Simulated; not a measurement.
# Settings and their price: glassy nearly rigid 75SiO2-25ZnO (mol %) at 1800 K (143 atoms)

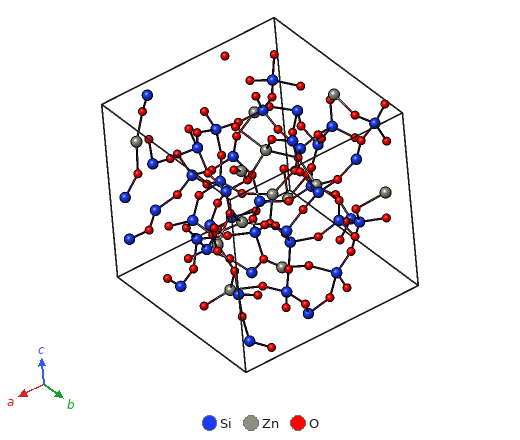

The cell (silicon blue, zinc grey, oxygen red). Bonds to atoms that aren't drawn are left out. Some periodic images of atoms are drawn too.

Density of this cell: 2.71 g/cm³. The cell holds 143 atoms: 39 Si, 13 Zn and 91 O. Its edges and angles: a = 12.772 Å, b = 12.772 Å, c = 12.772 Å, α = 90.0°, β = 90.0°, γ = 90.0°. 143 atoms (39 Si, 13 Zn, 91 O) placed at random at 2.71 g/cm³, melted at 4000 K for 10 ps at fixed volume with the Morse and Coulomb pair potential with partial charges (Pedone, Malavasi, Menziani, Cormack and Segre, J. Phys. Chem. B 110, 11780 (2006)). Snapshot at the end of a hold of 10 ps at 1800 K and fixed volume.

Geometry: as in the input.

Reference run: Kohn-Sham DFT, PBE, PAW (set soft_2), plane waves, cutoff 420 eV, Γ point, fermi-dirac smearing of 0.05 eV.

| Quantity | Value |
| --- | --- |
| r.m.s. force component | 2.693 eV/Å |
| pressure | 3.005 GPa |
| gap (highest filled to lowest empty level) | 1.283 eV |
| SCF cycles | 11 |
| time | 36 s on 4 threads of Intel Xeon Platinum 8488C (Sapphire Rapids), shared host |

Q: Estimate how much each variant changes the results, and its time and memory.
- functional r2SCAN (500 eV)
- functional LDA
- functional PBEsol
- basis.xc_grid = 1, hamiltonian.dispersion = "d3bj" and hamiltonian.xc = "pbesol"

Each row is set against the plane-wave reference (Kohn-Sham DFT, PBE, PAW (set soft_2), plane waves; r.m.s. force component 2.69 eV/Å). Times are for 4 threads of Intel Xeon Platinum 8488C (Sapphire Rapids), shared host. The reference's time includes grids, which some other runs skip.

```tsv
run	Δ force, r.m.s. (meV/Å)	share of r.m.s. force (%)	Δ pressure (GPa)	Δ gap (eV)	cycles	time	host memory (GiB)
reference	-	-	-	-	11	36 s	3.3
functional r2SCAN (500 eV)	152	5.64	-4.61	0.447	11	72 s	6.3
functional LDA	195	7.24	-6.68	-0.106	12	34 s	3.1
functional PBEsol	72.9	2.71	-2.79	-0.0252	11	33 s	3.3
basis.xc_grid = 1, hamiltonian.dispersion = "d3bj" and hamiltonian.xc = "pbesol"	73.1	2.72	-3.98	-0.0252	11	34 s	3.2
```

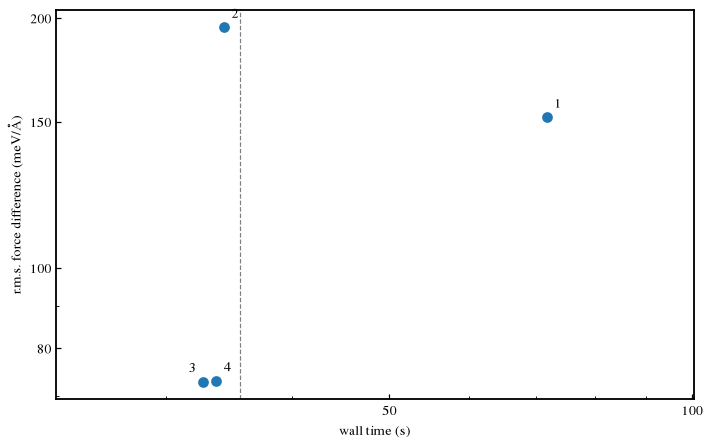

Force difference from the reference against wall time; the dashed line marks the reference's time. Points: 1 functional r2SCAN (500 eV); 2 functional LDA; 3 functional PBEsol; 4 basis.xc_grid = 1, hamiltonian.dispersion = "d3bj" and hamiltonian.xc = "pbesol".

Among the changes of functional, dispersion, potentials or spin set against this reference that can be judged, functional LDA moves the forces most, by 195 meV/Å r.m.s. (7.2 %). Left aside here: basis.xc_grid = 1, hamiltonian.dispersion = "d3bj" and hamiltonian.xc = "pbesol" (73 meV/Å). 

[Logs are printed without paths, hosts, clocks, repeated set-up lines and the standing remarks that a program may print on its own settings, such as how far it seeks lower states.]

[Hosts, paths, dates, database ids (printed as entryN), source tags and the programs' standing remarks are cut or masked in the printed files.]
